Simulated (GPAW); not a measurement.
# ZnS (Wurtzite-2H): optical spectrum from first principles

Aim: the dielectric function of ZnS (Wurtzite-2H), and the optical constants that follow from it. The cell comes from an older database entry, whose edges can differ from later determinations, mostly by under a per cent.

Method: DFT, LDA, plane-wave PAW (GPAW data sets), scalar-relativistic, RPA, optical limit, in GPAW 26.7.0.

The database entry behind the starting cell differs from later determinations by our own check (about 0.4 % short), so it need not match the best structure at ambient conditions.

## (1) The structure

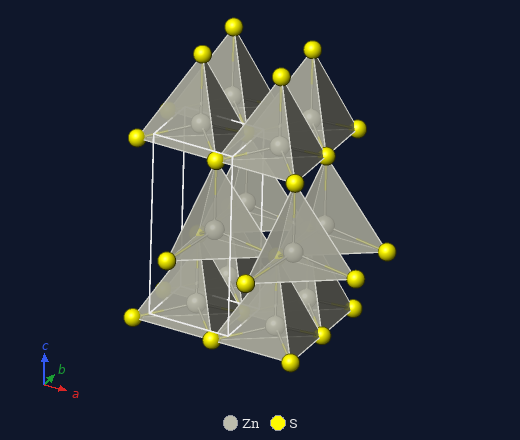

The cell as given, slightly off an axis (zinc light grey, sulfur yellow). 2×2×1 cells are drawn. Some periodic images of atoms are drawn too.

Coordinates:

```cif
data_structure
_symmetry_space_group_name_H-M 'P6_3mc'
_symmetry_Int_Tables_number 186
_cell_length_a 3.8110
_cell_length_b 3.8110
_cell_length_c 6.2340
_cell_angle_alpha 90.000
_cell_angle_beta 90.000
_cell_angle_gamma 120.000
_cell_volume 78.41
loop_
_atom_site_label
_atom_site_type_symbol
_atom_site_symmetry_multiplicity
_atom_site_Wyckoff_symbol
_atom_site_fract_x
_atom_site_fract_y
_atom_site_fract_z
_atom_site_occupancy
Zn1 Zn 2 b 0.66667 0.33333 0.50000 1
S1 S 2 b 0.66667 0.33333 0.88500 1
```

## (2) Bands for the response

The response needs many more empty bands than the density does.

This step: DFT, LDA, plane-wave PAW (GPAW data sets), scalar-relativistic, bands at fixed density (GPAW 26.7.0).

nscf.py

```python
from ase.dft.bandgap import bandgap
from gpaw import GPAW, FermiDirac

calc = GPAW('gs.gpw').fixed_density(kpts={'size': (9, 9, 5), 'gamma': True}, nbands=81, convergence={'bands': 75},
                                    occupations=FermiDirac(0.001), txt='nscf.txt')
print('gap (eV)', bandgap(calc, output=None)[0])
print('direct gap (eV)', bandgap(calc, direct=True, output=None)[0])
print('top band over the Fermi level (eV)', min(calc.get_eigenvalues(kpt=k)[74] for k in range(len(calc.get_ibz_k_points()))) - calc.get_fermi_level())
calc.write('full.gpw', mode='all')
```

Started as:

```sh
OMP_NUM_THREADS=1 python nscf.py
```

Numbers of over 12 decimals in the logs are rounded to 6 here.

Output:

```text
Diagonalizing LCAO Hamiltonian
Converting LCAO to pw mode
convergence criteria:
- Maximum integral of absolute [eigenst]ate change: 4e-08 eV^2 / valence electron
maximum number of iterations: 150

SCF iterations
|iter     |      energy | eigst |  dens |
|iter:   1||             | +4.09 |       |
|iter:   2||             | +3.00 |       |
|iter:   3||             | +2.25 |       |
|iter:   4||             | +1.64 |       |
|iter:   5||             | +1.24 |       |
|iter:   6||             | +0.79 |       |
|iter:   7||             | +0.43 |       |
|iter:   8||             | -0.04 |       |
|iter:   9||             | -0.42 |       |
|iter:  10||             | -0.90 |       |
|iter:  11||             | -1.29 |       |
|iter:  12||             | -1.76 |       |
|iter:  13||             | -2.16 |       |
|iter:  14||             | -2.63 |       |
|iter:  15||             | -3.03 |       |
|iter:  16||             | -3.51 |       |
|iter:  17||             | -3.91 |       |
|iter:  18||             | -4.38 |       |
|iter:  19||             | -4.77 |       |
|iter:  20||             | -5.23 |       |
|iter:  21||             | -5.63 |       |
|iter:  22||             | -6.07 |       |
|iter:  23||             | -6.49 |       |
|iter:  24||             | -6.88 |       |
|iter:  25||             | -7.21 |       |
|iter:  26||             | -7.58c|       |
SCF steps: 26
  __  _  _
 | _ |_)|_||  |
 |__||  | ||/\| - 26.7.0

Versions:
  Python: 3.12.14
  ASE:    3.29.0
  Numpy:  2.5.5
  Scipy:  1.18.1
  Libxc:  7.0.0

Input parameters:
  mode=PW(ecut=500.0),
  convergence={'bands': 75},
  gpts=array([20, 20, 35]),
  kpts=MonkhorstPack(size=(9, 9, 5), gamma=True),
  maxiter=150,
  nbands=81,
  occupations=Occupations(name='fermi-dirac', width=0.001, fixmagmom=False),
  parallel={},
  xc=XC(name='LDA')

--- standard output ---
gap (eV) 1.990973
direct gap (eV) 1.990973
top band over the Fermi level (eV) 38.749386
```

It took 5 min on 1 thread of Arm Neoverse V2, shared host; peak memory 0.31 GiB.

This step gave:

- gap on the k-mesh: 1.991 eV
- direct gap on the mesh: 1.991 eV

## (3) Dielectric function, RPA

Transitions between filled and empty bands, summed over the zone, give the optical response, so mesh, band count and broadening shape it.

The induced potential is part of this response.

This step: DFT, LDA, plane-wave PAW (GPAW data sets), scalar-relativistic, RPA, optical limit (GPAW 26.7.0).

df.py

```python
from gpaw.response.df import DielectricFunction

df = DielectricFunction('full.gpw', frequencies={'type': 'nonlinear', 'domega0': 0.03, 'omega2': 8},
                        ecut=50,
                        eta=0.15,
                        nbands=75,
                        txt='df.txt')
for direction in ['x', 'z']:
    df.get_dielectric_function(xc='RPA', direction=direction, filename=f'df_{direction}.csv')
```

Started as:

```sh
OMP_NUM_THREADS=1 python df.py
```

Output:

```text
Using integrator: PointIntegrator
NonLinearFrequencyDescriptor(from 0.000 to 55.235 eV, 478 points)
Nonperiodic BCs:  [False False False]
Using integrator: PointIntegrator
NonLinearFrequencyDescriptor(from 0.000 to 55.235 eV, 478 points)
Nonperiodic BCs:  [False False False]

Calculating chi0 body with:
    Ground state adapter containing:
    Number of spins: 1
    Number of kpoints: 405
    Number of irreducible kpoints: 50
    Number of completely occupied states: 18
    Number of partially occupied states: 18

    Linear response parametrization:
    q_c: [0.0, 0.0, 0.0]
    Number of frequency points: 478
    Planewave cutoff: 50.0
    Number of bands: 75
    Number of planewaves: 67
    Broadening (eta): 0.15

Integrating chi0 body.

Symmetries of q_c:
    Direct symmetries (Uq -> q): 6
    Indirect symmetries (TUq -> q): 6
In total 12 allowed symmetries.

50 groups of equivalent kpoints. 87.654321% reduction.

Integral kind: spectral function

Calculating chi0 optical extensions with:
    Ground state adapter containing:
    Number of spins: 1
    Number of kpoints: 405
    Number of irreducible kpoints: 50
    Number of completely occupied states: 18
    Number of partially occupied states: 18

    Linear response parametrization:
    Number of frequency points: 478
    Planewave cutoff: 50.0
    Number of bands: 75
    Number of planewaves: 67
    Broadening (eta): 0.15
Integrating chi0 head and wings.

Symmetries of q_c:
    Direct symmetries (Uq -> q): 6
    Indirect symmetries (TUq -> q): 6
In total 12 allowed symmetries.

50 groups of equivalent kpoints. 87.654321% reduction.

Integral kind: spectral function wings
```

Elapsed: 25 s, on 1 thread; peak memory 0.34 GiB.

Read-outs, printed or worked out from the files:

- electronic dielectric constant ε∞, mean over x, y and z (by symmetry where fewer were run): 5.956
- main peak of Im epsilon, first axis: 5.543 eV

The Im ε has structure finer than the step of the table below, so its rows give means over 1 eV, whole bins alone (the curve runs from 0 to 14.0 eV). Peaks (eV: height): E ∥ x 5.6: 10.1, 6.7: 8.49; E ∥ z 2.8: 2.66, 4.9: 11.2, 5.4: 11.2, 6.6: 7.85.

Values under the direct gap are tails of Lorentzian lines. The Im ε by photon energy; means over each step:

```tsv
photon energy (eV)	E ∥ x	E ∥ z
1	0.0779	0.0850
2	0.517	0.597
3	1.58	1.52
4	3.89	3.83
5	7.83	9.56
6	7.38	6.42
7	7.25	6.68
8	4.63	4.65
9	3.90	3.64
10	2.79	2.64
11	2.26	2.10
12	1.58	1.61
13	1.16	1.05
```

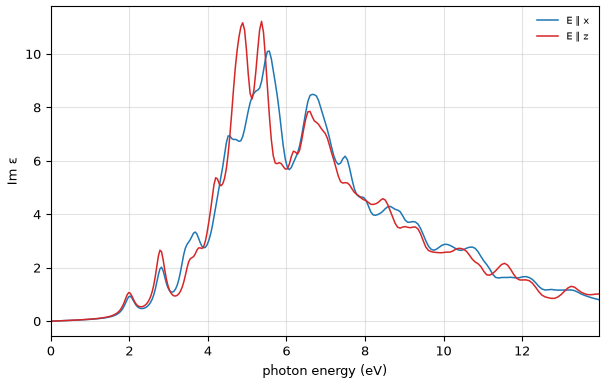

Im ε against photon energy.

Table of Re ε by photon energy:

```tsv
photon energy (eV)	E ∥ x	E ∥ z
0	5.94	5.99
1	6.15	6.22
2	6.76	6.77
3	7.13	6.55
4	8.63	9.80
5	7.25	4.05
6	1.55	2.31
7	-0.439	-0.214
8	-0.978	-0.568
9	-1.07	-0.890
10	-0.781	-0.743
11	-1.44	-1.12
12	-0.792	-0.923
13	-0.608	-0.195
```

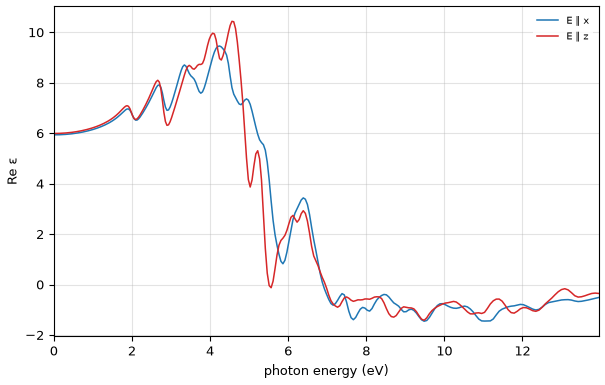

Re ε, plotted against photon energy.

Refractive index n and extinction k against photon energy:

```tsv
photon energy (eV)	n, E ∥ x	k, E ∥ x	n, E ∥ z	k, E ∥ z
0	2.44	0	2.45	0
1	2.48	0.0142	2.49	0.0153
2	2.61	0.178	2.61	0.204
3	2.68	0.226	2.57	0.246
4	2.98	0.493	3.18	0.550
5	2.98	1.28	2.71	1.81
6	1.96	1.51	2.06	1.39
7	1.86	1.98	1.84	1.90
8	1.36	1.68	1.41	1.60
9	1.21	1.59	1.17	1.51
10	1.05	1.37	0.983	1.31
11	0.802	1.44	0.746	1.29
12	0.722	1.15	0.662	1.17
13	0.595	0.981	0.643	0.781
```

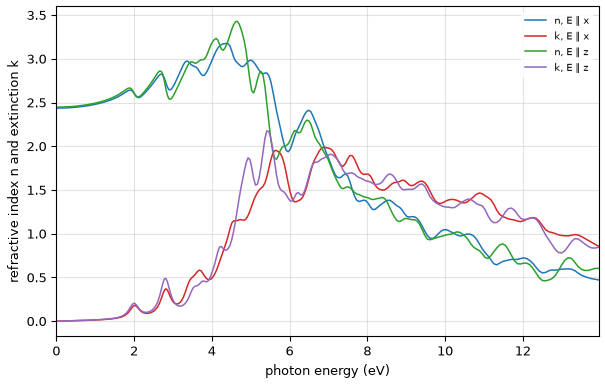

Refractive index n and extinction k against photon energy.

The loss function −Im 1/ε at q → 0 has structure finer than the step of the table below, so its rows give means over 1 eV, whole bins alone (the curve runs from 0 to 14.0 eV). Peaks (eV: height): E ∥ z 12.9: 1.00.

Values under the direct gap are tails of Lorentzian lines. Table of loss function −Im 1/ε at q → 0 by energy loss; means over each step:

```tsv
energy loss (eV)	E ∥ x	E ∥ z
1	0.00200	0.00213
2	0.0111	0.0124
3	0.0244	0.0261
4	0.0424	0.0369
5	0.0724	0.0735
6	0.125	0.141
7	0.138	0.150
8	0.212	0.212
9	0.240	0.253
10	0.321	0.342
11	0.344	0.404
12	0.480	0.449
13	0.650	0.800
```

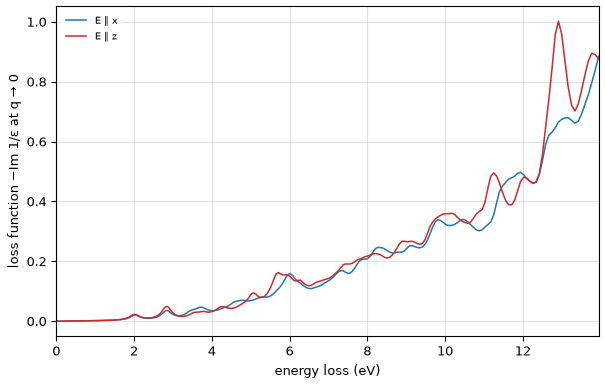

Loss function −Im 1/ε at q → 0 against energy loss.

The Im ε, E ∥ x has structure finer than the step of the table below, so its rows give means over 1 eV, whole bins alone (the curve runs from 0 to 14.0 eV). Peaks (eV: height): without local fields 5.5: 12.0, 6.6: 12.1; with local fields 5.6: 10.1, 6.7: 8.49.

Values under the direct gap are tails of Lorentzian lines. Im ε, E ∥ x against photon energy; means over each step:

```tsv
photon energy (eV)	without local fields	with local fields
1	0.0831	0.0779
2	0.517	0.517
3	1.59	1.58
4	4.12	3.89
5	8.99	7.83
6	9.43	7.38
7	9.72	7.25
8	5.80	4.63
9	4.21	3.90
10	2.88	2.79
11	1.94	2.26
12	1.34	1.58
13	1.01	1.16
```

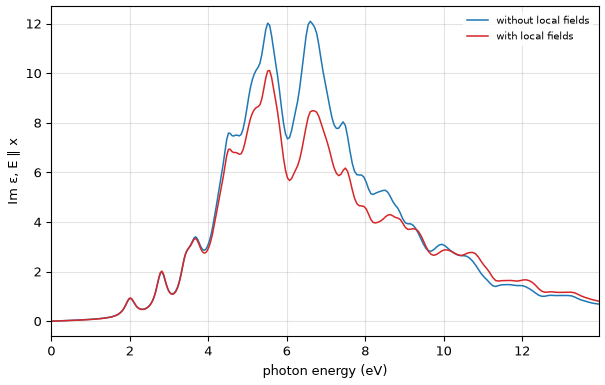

Im ε, E ∥ x against photon energy.

Optical constants at common wavelengths, from n + ik = √ε:

```tsv
wavelength (nm)	n x	k x	R (%) x	1/α x	n z	k z	R (%) z	1/α z
1550	2.46	0.011	17.9	12 µm	2.48	0.011	18.0	11 µm
1064	2.50	0.018	18.3	4.7 µm	2.51	0.020	18.5	4.3 µm
800	2.56	0.035	19.2	1.8 µm	2.58	0.039	19.5	1.6 µm
450	2.80	0.326	23.0	110 nm	2.79	0.452	23.4	79 nm
405	2.73	0.201	21.7	160 nm	2.62	0.201	20.3	161 nm
365	2.97	0.432	25.5	67 nm	2.93	0.261	24.5	111 nm
193	2.39	1.516	30.7	10 nm	2.29	1.542	30.6	10.0 nm
```

Below the direct gap, k and the depth come from the tails of the Lorentzian lines, not from transitions.

Rows near the edge hang on the gap, which this functional as a rule makes too small, and phonon-assisted absorption is left out.

At 1064 nm the birefringence n(z) − n(x) is +0.015: the crystal is uniaxial positive at this level.

## (4) What came out

```json
{
 "electronic dielectric constant ε∞, mean over x, y and z (by symmetry where fewer were run) (RPA)": "5.96",
 "main peak of Im epsilon, first axis": "5.54 eV"
}
```

**Reading.** At this level (LDA, RPA) ZnS has a mean ε∞ = 5.96 and n = 2.46 at 1550 nm (E ∥ x), and Im ε peaks at 5.5 eV (E ∥ x). On the mesh the gap is 1.99 eV and the least direct gap 1.99 eV. Local fields change the static value along x from 6.60 to 5.94 (-10 %). Distinct maxima of Im ε, read by a parabola through the highest points, lie at 2.81 eV (2.0), 3.67 eV (3.3), 5.54 eV (10) and 6.67 eV (8.5) for E ∥ x. The static values by axis are 5.94 (x), 5.99 (z). At 1064 nm the birefringence n(z) − n(x) is +0.015: the crystal is uniaxial positive at this level. Excitons and phonon-assisted transitions are missing; LDA gaps are as a rule too small, which pulls the onset down and ε∞ up. The sum runs over mesh points, so small or evenly spaced maxima can still be ripples of the mesh. In this version of GPAW the matrix elements of the optical limit are incomplete, which can lower ε − 1 by up to a tenth where first-row anions or d states rule, and shift it by more in d metals.

[Machine, clock and banner lines and Python warnings are left out of the logs.]

[Logs are printed without paths, hosts, clocks, repeated set-up lines and the standing remarks that a program may print on its own settings, such as how far it seeks lower states.]

[Hosts, paths, dates, database ids (printed as entryN), source tags and the programs' standing remarks are cut or masked in the printed files.]
